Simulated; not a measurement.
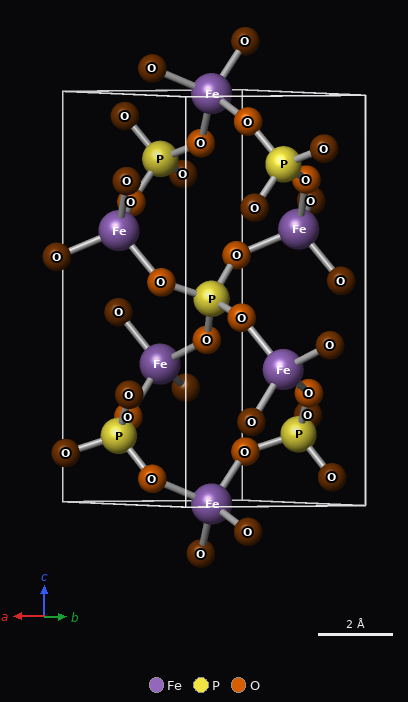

Figure 1. The structure (ball-and-stick view of the cell of the calculation, seen at an oblique angle; neighbours outside the cell are drawn fainter). Near neighbours in the crystal (not all of them lie inside the picture): Fe has 4 O at 1.85 Å; P has 4 O at 1.53 Å; O has 1 Fe at 1.85 Å and 1 P at 1.53 Å.

# Single-point calculation, with input and output: FePO$_{4}$ (part 1 of 2)

System: FePO$_{4}$ (P3₁21, 18 atoms in the cell).
Method: DFT PBE+U, scalar-relativistic, plane waves, PAW, Ueff = 4 eV on Fe d, spin-polarised.

The structure derives from an entry of the Crystallography Open Database. Figures and captions count atoms from 1; the log counts them from 0 in places.

## Input file
```yaml
crystal:
  lattice:
    - [5.027, 0.0, 0.0]
    - [-2.5135, 4.3535097048, 0.0]
    - [0.0, 0.0, 11.234]
  atoms:
    - { symbol: Fe, position: [0.4578, 0.0, 0.3333333333], spin: 5.0 }
    - { symbol: Fe, position: [0.0, 0.4578, 0.6666666667], spin: 5.0 }
    - { symbol: Fe, position: [0.5422, 0.5422, 0.0], spin: 5.0 }
    - { symbol: P, position: [0.4562, 0.0, 0.8333333333] }
    - { symbol: P, position: [0.0, 0.4562, 0.1666666667] }
    - { symbol: P, position: [0.5438, 0.5438, 0.5] }
    - { symbol: O, position: [0.414, 0.316, 0.3965] }
    - { symbol: O, position: [0.684, 0.098, 0.7298333333] }
    - { symbol: O, position: [0.902, 0.586, 0.0631666667] }
    - { symbol: O, position: [0.316, 0.414, 0.6035] }
    - { symbol: O, position: [0.098, 0.684, 0.2701666667] }
    - { symbol: O, position: [0.586, 0.902, 0.9368333333] }
    - { symbol: O, position: [0.412, 0.265, 0.8751] }
    - { symbol: O, position: [0.735, 0.147, 0.2084333333] }
    - { symbol: O, position: [0.853, 0.588, 0.5417666667] }
    - { symbol: O, position: [0.265, 0.412, 0.1249] }
    - { symbol: O, position: [0.147, 0.735, 0.7915666667] }
    - { symbol: O, position: [0.588, 0.853, 0.4582333333] }
basis:
  ecutwfc: 420
  ecutrho_ratio: 4
kpoints:
  mp_grid: { grid: [3, 3, 2] }
hamiltonian:
  xc: pbe
  hubbard: { sites: [{ species: Fe, l: d, u_eff: 4.0 }] }
scf:
  occupations: { method: gaussian, width: 0.05 }
output:
  forces: true
  stress: true
  eigenvalues: true
  populations: true
  hubbard: { sites: [{ species: Fe, l: d }] }
magnetization:
  spin_polarized: true
```

Hardware: 8 threads of Intel Xeon @ 2.50GHz (Skylake/Cascade Lake), 189 GiB of memory available, shared host.

Launch command:
```bash
dft run input.yaml --threads 8 --pin off --max-ram 22528MiB --backend cpu --events-out ev --progress --plain --runs-dir out
```

## What the program printed
```
Warning: where an SCF of this run starts from atoms to list the orders of its open shells, Fe (sites 0, 1, 2, from 0) starts with 4.00 μB on its 3d shell, in the place of the 5.00 μB that the deck gives it: its open shells can hold no more by Hund's first rule. To start from spheres of the given moment, type scf.initial_density.shell_occupations: []
Fe: projections on atomic orbitals take those of the free atom [Ne] 3s2 3p6 3d6 4s2, of charge +0.00 (hamiltonian.pseudopotentials.projection_atoms); the dataset's partial waves leave at most 1.1e-6 of an orbital's norm unspanned inside its sphere
P: projections on atomic orbitals take those of the free atom [Ne] 3s2 3p3, of charge +0.00 (hamiltonian.pseudopotentials.projection_atoms); the dataset's partial waves leave at most 1.0e-7 of an orbital's norm unspanned inside its sphere
O: projections on atomic orbitals take those of the free atom [He] 2s2 2p4, of charge +0.00 (hamiltonian.pseudopotentials.projection_atoms); the dataset's partial waves leave at most 1.9e-8 of an orbital's norm unspanned inside its sphere
Engine: dft, x86_64-unknown-linux-gnu
Pseudopotentials: kind: paw
Pseudopotential: Fe, paw, valence charge 16, recommended cutoff 420 eV (normal), Fe.paw
Pseudopotential: P, paw, valence charge 5, recommended cutoff 420 eV (normal), P.paw
Pseudopotential: O, paw, valence charge 6, recommended cutoff 420 eV (normal), O.paw
Functional definition: PBE
  parameter kappa = 0.804
  parameter beta = 0.06672455060314922
  exchange = pbe_x(kappa = kappa, mu = beta*pi^2/3)
  correlation = pbe_c(beta = beta)
Crystal: 18 atoms, lattice volume = 245.857 Å³
Basis set: ecut = 420 eV, 4891 PW (Γ), exchange–correlation on 72×72×160 points (8 copies of the dense FFT grid, shifted against one another)
Bands: 93, of which v1, the nominal top of the filled ones, is band 68 counted from 1 (67 counted from 0)
Symmetry: 6 space group operations
Space group: P3121 (ITA 152), of the structure as read, at distance tolerance 6.3e-5 Å
Magnetic group: BNS 152.33 (UNI 1263), of the structure as read, at distance tolerance 6.3e-5 Å
k-points: 6 of 18 (time reversal used)
Non-local potential: Fe, projectors of the file, l = 0: 3, l = 1: 2, l = 2: 3, l = 3: 1
Non-local potential: P, projectors of the file, l = 0: 2, l = 1: 2, l = 2: 2
Non-local potential: O, projectors of the file, l = 0: 2, l = 1: 2, l = 2: 1
PAW form: soft (Blöchl's): semilocal exchange-correlation on the pseudo side does not see the compensation charge
PAW one-centre angular grid: Fe, 590 points (default); XC on 64 Gauss nodes
PAW one-centre angular grid: P, 110 points (default); XC on 64 Gauss nodes
PAW one-centre angular grid: O, 110 points (default); XC on 64 Gauss nodes
Initial density: superposition of atomic densities (chi_scale 0.1, normalization cell, long waves kept (reshape's long-wave potential 0.05 eV rms))
Starting moments: Σ|m| = 15 μB on 3 of 18 sites
Initial wavefunctions: pseudopotential atomic-orbital guess
Functional: x = pbe(κ = 0.804, μ = 0.2195149727645171), c = pbe(β = 0.06672455060314922)
SCF iter   1: F=—  HF=-22522.946182 eV  |F-HF|=—  |Δ(HF+E_count)|=         —  Δρ=1.04e-1 (↑5.52e-2 ↓1.04e-1)  dr2=4.88e1  dr2_m=5.27e0  M=15.000 μB ∫|m|=15.000 μB  β_m=0.30  ethr=3.10e-3  ⟨swp⟩=7.2  Hψ=5075  notcnv=0  defer=29
preconditioner: auto → Resta (q_TF=auto, 2.469 Å⁻¹)  ε∞=3.7  [insulator: Δε(μ)=0.489 eV  Ē_g=15.124 eV  σ=0.050 eV  W_gap=1.00  n_scr=50 (ndim 8)  ℏωp=25.0 eV  f_vac=0.103  D(μ)=0.00/eV (n_scr^D=0)  ε∞_Penn≈3.7]
spin=Collinear: Resta preconditioning applied to the charge; magnetization (m = ρ↑ − ρ↓) channel mixes plain (no charge-response kernel on spin).
SCF iter   2: F=—  HF=-22516.546355 eV  |F-HF|=—  |Δ(HF+E_count)|=    6.40e0  Δρ=3.47e-2 (↑3.47e-2 ↓3.21e-2)  dr2=8.79e0  dr2_m=1.29e-1  M=15.000 μB ∫|m|=15.003 μB  β_m=1.00  ethr=3.10e-3  ⟨swp⟩=3.8  Hψ=2432  notcnv=0  defer=178
SCF iter   3: F=—  HF=-22515.660176 eV  |F-HF|=—  |Δ(HF+E_count)|=   8.86e-1  Δρ=1.92e-2 (↑1.92e-2 ↓1.73e-2)  dr2=2.37e0  dr2_m=5.69e-2  M=15.000 μB ∫|m|=15.014 μB  β_m=0.30  ethr=3.10e-3  ⟨swp⟩=2.8  Hψ=1848  notcnv=0  defer=178
SCF iter   4: F=—  HF=-22515.679492 eV  |F-HF|=—  |Δ(HF+E_count)|=   1.93e-2  Δρ=1.21e-2 (↑9.89e-3 ↓1.21e-2)  dr2=4.80e-1  dr2_m=3.80e-2  M=15.000 μB ∫|m|=15.016 μB  β_m=0.30  ethr=1.75e-3  ⟨swp⟩=3.1  Hψ=1747  notcnv=0  defer=177
SCF iter   5: F=—  HF=-22515.911167 eV  |F-HF|=—  |Δ(HF+E_count)|=   2.32e-1  Δρ=7.34e-3 (↑5.48e-3 ↓7.34e-3)  dr2=3.83e-1  dr2_m=5.39e-3  M=15.000 μB ∫|m|=15.020 μB  β_m=1.00  ethr=3.56e-4  ⟨swp⟩=3.6  Hψ=2140  notcnv=0  defer=175
SCF iter   6: F=—  HF=-22515.883721 eV  |F-HF|=—  |Δ(HF+E_count)|=   2.74e-2  Δρ=3.38e-3 (↑3.38e-3 ↓1.43e-3)  dr2=5.56e-2  dr2_m=3.26e-3  M=15.000 μB ∫|m|=15.021 μB  β_m=0.30  ethr=2.84e-4  ⟨swp⟩=2.2  Hψ=1227  notcnv=0  defer=177
SCF iter   7: F=—  HF=-22515.925974 eV  |F-HF|=—  |Δ(HF+E_count)|=   4.23e-2  Δρ=6.29e-3 (↑1.20e-3 ↓6.29e-3)  dr2=1.14e-1  dr2_m=1.96e-2  M=15.000 μB ∫|m|=15.020 μB  β_m=0.30  ethr=4.12e-5  ⟨swp⟩=2.8  Hψ=1780  notcnv=0  defer=177
SCF iter   8: F=—  HF=-22515.923163 eV  |F-HF|=—  |Δ(HF+E_count)|=   2.81e-3  Δρ=2.60e-3 (↑4.51e-4 ↓2.60e-3)  dr2=1.76e-2  dr2_m=4.48e-3  M=15.000 μB ∫|m|=15.021 μB  β_m=1.00  ethr=4.12e-5  ⟨swp⟩=2.5  Hψ=1524  notcnv=0  defer=177
SCF iter   9: F=—  HF=-22515.929268 eV  |F-HF|=—  |Δ(HF+E_count)|=   6.11e-3  Δρ=8.15e-4 (↑8.15e-4 ↓2.36e-4)  dr2=2.65e-3  dr2_m=3.78e-4  M=15.000 μB ∫|m|=15.023 μB  β_m=1.00  ethr=1.31e-5  ⟨swp⟩=2.0  Hψ=1479  notcnv=0  defer=177
SCF iter  10: F=—  HF=-22515.929001 eV  |F-HF|=—  |Δ(HF+E_count)|=   2.67e-4  Δρ=4.18e-4 (↑2.14e-4 ↓4.18e-4)  dr2=1.60e-4  dr2_m=2.03e-4  M=15.000 μB ∫|m|=15.024 μB  β_m=1.00  ethr=1.96e-6  ⟨swp⟩=2.1  Hψ=1368  notcnv=0  defer=177
SCF iter  11: F=—  HF=-22515.929308 eV  |F-HF|=—  |Δ(HF+E_count)|=   3.07e-4  Δρ=1.04e-4 (↑4.01e-5 ↓1.04e-4)  dr2=2.91e-5  dr2_m=4.81e-6  M=15.000 μB ∫|m|=15.023 μB  β_m=0.30  ethr=1.19e-7  ⟨swp⟩=2.0  Hψ=1642  notcnv=0  defer=177
SCF iter  12: F=—  HF=-22515.929806 eV  |F-HF|=—  |Δ(HF+E_count)|=   4.98e-4  Δρ=7.72e-5 (↑2.24e-5 ↓7.72e-5)  dr2=9.97e-6  dr2_m=4.11e-6  M=15.000 μB ∫|m|=15.023 μB  β_m=0.30  ethr=2.16e-8  ⟨swp⟩=2.0  Hψ=1898  notcnv=0  defer=177
Mixer restart at iter 12: flushing history
spin-set hold released at iteration 12 (site moments contracting): the magnetisation degrees of freedom join the quasi-Newton model from the next iteration; the mixer history was flushed
SCF iter  13: F=—  HF=-22515.930057 eV  |F-HF|=—  |Δ(HF+E_count)|=   2.52e-4  Δρ=5.48e-5 (↑2.93e-5 ↓5.48e-5)  dr2=2.07e-6  dr2_m=2.83e-6  M=15.000 μB ∫|m|=15.023 μB  β_m=0.65  ethr=7.39e-9  ⟨swp⟩=2.3  Hψ=1752  notcnv=0  defer=177
SCF iter  14: F=—  HF=-22515.930365 eV  |F-HF|=—  |Δ(HF+E_count)|=   3.08e-4  Δρ=1.26e-4 (↑3.84e-5 ↓1.26e-4)  dr2=5.15e-5  dr2_m=5.13e-6  M=15.000 μB ∫|m|=15.023 μB  β_m=0.52  ethr=1.53e-9  ⟨swp⟩=3.1  Hψ=2113  notcnv=0  defer=177
SCF iter  15: F=—  HF=-22515.930357 eV  |F-HF|=—  |Δ(HF+E_count)|=   7.92e-6  Δρ=3.16e-5 (↑1.37e-5 ↓3.16e-5)  dr2=6.85e-7  dr2_m=7.85e-7  M=15.000 μB ∫|m|=15.023 μB  β_m=0.76  ethr=1.53e-9  ⟨swp⟩=2.7  Hψ=2028  notcnv=0  defer=177
SCF iter  16: F=—  HF=-22515.930361 eV  |F-HF|=—  |Δ(HF+E_count)|=   3.23e-6  Δρ=9.18e-6 (↑4.30e-6 ↓9.18e-6)  dr2=1.88e-7  dr2_m=4.76e-8  M=15.000 μB ∫|m|=15.023 μB  β_m=0.87  ethr=5.08e-10  ⟨swp⟩=2.0  Hψ=1792  notcnv=0  defer=177
SCF iter  17: F=-22515.930361 eV  HF=-22515.930361 eV  |F-HF|=5.52e-8  |Δ(HF+E_count)|=   1.27e-7  Δρ=3.19e-6 (↑3.19e-6 ↓3.15e-6)  dr2=6.42e-8  dr2_m=7.55e-10  M=15.000 μB ∫|m|=15.023 μB  ethr=7.41e-11  ⟨swp⟩=15.1  Hψ=6133  notcnv=0
SCF 1 converged in 17 iterations: F = -22515.930361 eV  dr2 = 6.42e-8
  greatest PAW one-centre occupation: 1.002 electrons in one spin orbital (limit 2), on the Fe atom at site 0 (counted from 0), in its partial waves of l = 1
```

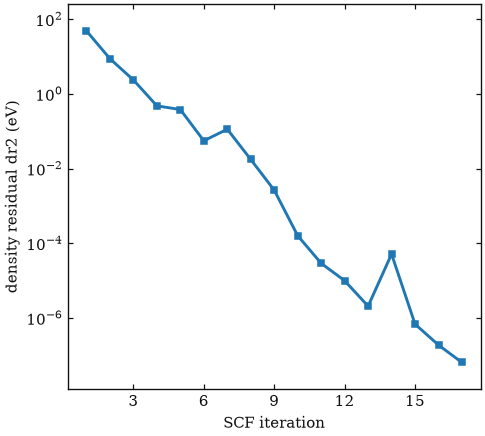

Figure 2. Convergence of the self-consistent field: density residual dr2 against the SCF iteration. The residual falls unevenly and jumps up by a factor of two or more 2 times on the way down.

```
WARN: an SCF from ferrimagnetic starting moments (-5.00, 5.00, 5.00, 0.00, 0.00, 0.00, 0.00, 0.00, 0.00, 0.00, 0.00, 0.00, 0.00, 0.00, 0.00, 0.00, 0.00, 0.00 Bohr magnetons, atom by atom) was not made, by what the run has read of turns of its moments that order reads lower: the deck asks for what bars it, or types moments that do (magnetization.spin_polarized, in the input reference, names some of the keys), or the run goes by scf.lower_state_search: light, the default, which as a rule tries one only behind a close that has lost an order of both signs, or on which an open d or half-filled 4f shell of a PAW file has lost a moment that was set nearer to Hund's than to what is left; or, under a Hubbard U, one that names an f shell that the input leaves bare beside given moments, or a larger moment for a shell of low spin that is given one. standard, with a start from the atoms, tries one behind each close (in a relaxation, ahead of its steps or at their end). To set out from that order, type those moments (crystal.atoms[].spin; where shells were raised to Hund's moment, beside crystal.symmetry.detect: false) under scf.lower_state_search: light. The bands of the close that named these starting moments, or of the one ahead of a search that led to it (under cold or Methfessel-Paxton smearing those of the Gaussian ahead of it) read a cost of -48.50 meV for the turn to them, carried on from a small turn (-48.50 by the pairs of d shells alone)
SCF converged after 17 iterations
Magnetization: 15.0000 μB (75.0000 up, 60.0000 down)
Absolute magnetization: 15.0235 μB (∫|ρ↑−ρ↓|, with the PAW one-centre terms)
Spin contamination: 0.0132 ħ² per cell (⟨S²⟩ above its minimum at these occupations)
Per-site moments (μB) at R_I (Å): [(3.755374433251594, 0.7634297321031607), (3.7553744332515944, 0.7634297321031606), (3.7553744332515935, 0.7634297321031607), (0.016597309076348835, 0.6310249484713024), (0.01659730907634862, 0.6310249484713024), (0.01659730907634886, 0.6310249484713025), (0.12359607827320616, 0.6312505692865668), (0.12359607827320573, 0.6312505692865665), (0.12359607827320568, 0.6312505692865668), (0.12359607827320612, 0.6312505692865668), (0.12359607827320657, 0.631250569286567), (0.12359607827320584, 0.6312505692865665), (0.12364457929324758, 0.6310249484713024), (0.12364457929324743, 0.6310249484713024), (0.1236445792932479, 0.6310249484713026), (0.1236445792932478, 0.6310249484713024), (0.12364457929324774, 0.6310249484713024), (0.12364457929324794, 0.6310249484713025)]
Free energy (F): -22515.930361 eV
Harris-Foulkes:  -22515.930361 eV  (|F-HF|=5.52e-8)
Internal energy: -22515.930361 eV  (E = F + TS)
E sigma→0 (E₀):  -22515.930361 eV
Fermi energy:    4.803243 eV
--- Per-component energies (eV) ---
  E_band       = -1800.042728
  E_kinetic    = 3368.940359
  E_local      = -16594.698598  (includes V_loc(G=0)·N_el)
  E_nonlocal   = 1343.748539
  E_hartree    = 6607.134885
  E_xc         = -1418.941590
  E_vxc        = -1760.578641  (∫ρ·V_xc dr)
  E_hubbard    = 4.309727  (on-site DFT+U / exact-exchange correction)
  E_vhub       = -26.207666  (the Hubbard potential's part of the band-sum identity)
  E_paw        = -7708.771891  (= ΣΔE_a)
  E_vpaw       = -1345.565792  (= ΣTr[D̂ρ^β])
  E_aug_tail   = 0.032408  (compensation charges beyond the density's cutoff)
  E_ewald      = -8117.684201
  E_smearing   = -0.000000  (= −TS)
  E_closure    = -0.000000  (closes the sum)
  Σ components = -22515.930361   (vs F -22515.930361, Δ=0.00e0)
--- Forces (eV/Å), atoms counted from 1 ---
  atom   1  Fe    -0.19986433     0.00000000     0.00000000
  atom   2  Fe     0.09993216    -0.17308758     0.00000000
  atom   3  Fe     0.09993216     0.17308758    -0.00000000
  atom   4  P      0.13541038     0.00000000     0.00000000
  atom   5  P     -0.06770519     0.11726883     0.00000000
  atom   6  P     -0.06770519    -0.11726883    -0.00000000
  atom   7  O     -0.24294493    -0.14988379    -0.51602802
  atom   8  O      0.25127564    -0.13545458    -0.51602802
  atom   9  O     -0.00833071     0.28533838    -0.51602802
  atom  10  O     -0.00833071    -0.28533838     0.51602802
  atom  11  O     -0.24294493     0.14988379     0.51602802
  atom  12  O      0.25127564     0.13545458     0.51602802
  atom  13  O     -0.49566226     0.09177568    -0.31540712
  atom  14  O      0.16835106    -0.47514394    -0.31540712
  atom  15  O      0.32731120     0.38336827    -0.31540712
  atom  16  O      0.32731120    -0.38336827     0.31540712
  atom  17  O     -0.49566226    -0.09177568     0.31540712
  atom  18  O      0.16835106     0.47514394     0.31540712
  max |Σ_I F_I| component: 4.16e-16 eV/Å
```

Timing: the PBE+U single point behind this (18 atoms in its input) took 17 s on 8 threads of Intel Xeon at 2.5 GHz (Skylake/Cascade Lake). The machine was shared, and the program was a development build.
